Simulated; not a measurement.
# Relaxation around a K interstitial in K₂MoO₄

A K interstitial in K₂MoO₄, a crystal with space group C2/m: charge state +1, in a supercell of 57 atoms. The atoms were relaxed with PBEsol.

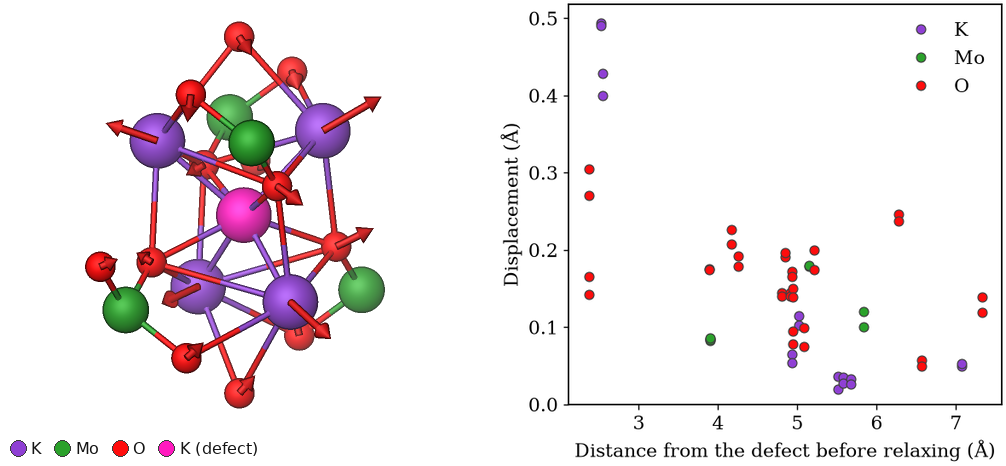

Left: the surroundings of the defect before relaxing, with arrows 3 times as long as the displacements. Right: how far each other atom moves.

The nearest neighbours of the K atom are four O and four K. Their distance from it grows from 2.45 to 2.73 Å on average. The largest displacement of another atom is 0.49 Å; beyond 4.8 Å, half the shortest distance between a defect and its periodic image, no atom moves by more than 0.25 Å.

Measured cost: 40 s on 4 threads of Intel Xeon 6975P-C (Granite Rapids), shared host (relaxation of atoms, PBEsol, K17Mo8O32, 57 atoms, charge +1, k-mesh 1×1×1, cutoff 420 eV).
